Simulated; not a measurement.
# Re (P6_3/mmc, 2 atoms in the cell): energy less the reference against strain, fitted and tested on a withheld row

System: Re (P6_3/mmc, 2 atoms in the cell), 2 Re in the cell. From the study “Re (P6_3/mmc, 2 atoms in the cell) under biaxial strain in the (0001) plane, that of a and b”.

Method: DFT LDA, scalar-relativistic, plane waves, PAW; PAW set soft_1. Settings shared by all rows: cutoff 420 eV. Spin-orbit coupling is left out, which can matter for the heavy elements here. The PAW files were made for PBE; the program adapts parts of them to the functional of the run, but their partial waves stay those of PBE, an approximation that was not tested in this session. Only the zone centre was solved, so an instability at another wavevector cannot show here.

Stress is positive in compression; energies are extrapolated to zero smearing, and E0 is that at rest; the edges not held and the atoms are relaxed in each cell; all runs use 18×18×12 k points and Methfessel-Paxton smearing of 0.2 eV.

The table, with one value held back:

```csv
strain (%),energy less the reference (meV/atom)
-4,136.5
-3,74.0
-2,31.4
-1,7.4
0,0.0
1,6.9
2,26.2
3,56.3
4,?
```

**Question.** Choose a law, fit it, and give the withheld energy less the reference (strain = 4 %).

**Law.** Counted from rest, the energy starts with the square of the strain, and a cubic term holds the first anharmonic part. In symbols, E = c2 x² + c3 x³, x in %, with energy less the reference in meV/atom.

**Fit.** Least squares on 7 rows gives c2 = 7.2289 and c3 = -0.32611.

```csv
strain (%),computed,fit,computed − fit
-4,136.5,136.53,-0.03
-3,74.0,73.87,0.13
-2,31.4,31.52,-0.12
-1,7.4,7.56,-0.16
1,6.9,6.90,0.00
2,26.2,26.31,-0.11
3,56.3,56.26,0.04
```

The cubic term is negative, so stretching costs less than compression of the same size.

**Prediction.** At strain = 4 % the law predicts 94.79 meV/atom. The computed value is 96.4 meV/atom, 1.61 above the prediction. The row lies beyond the fitted rows, so this is an extrapolation. The miss is 16 times the rms residual of the fit, 0.10.

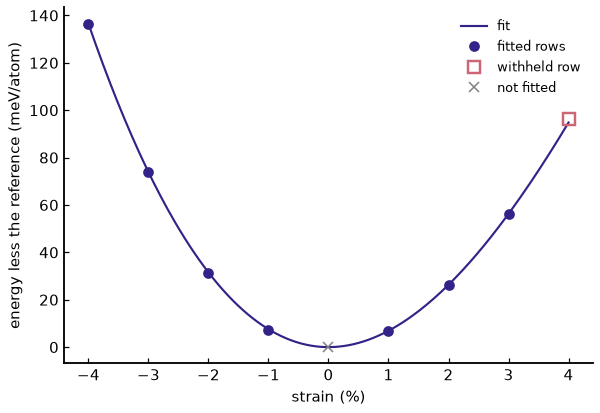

The rows, the fitted law and the withheld row.

Wall times in the study that this comes from, which may hold more runs than are used here (LDA, Re, 2 atoms, cutoff 420 eV), all on 4 threads of AMD EPYC (Zen 3), shared host:

| run | k-mesh | runs | wall time |
| --- | --- | --- | --- |
| cell relaxation | 9×9×4 | 1 | 11 s |
| cell relaxation | 18×18×10 | 1 | 33 s |
| cell relaxation | 18×18×12 | 9 | 28 to 46 s each |
| DFPT phonons | 18×18×12 | 9 | 75 s to 1.8 min each |

[Logs are printed without paths, hosts, clocks, repeated set-up lines and the standing remarks that a program may print on its own settings, such as how far it seeks lower states.]

[Hosts, paths, dates, database ids (printed as entryN), source tags and the programs' standing remarks are cut or masked in the printed files.]
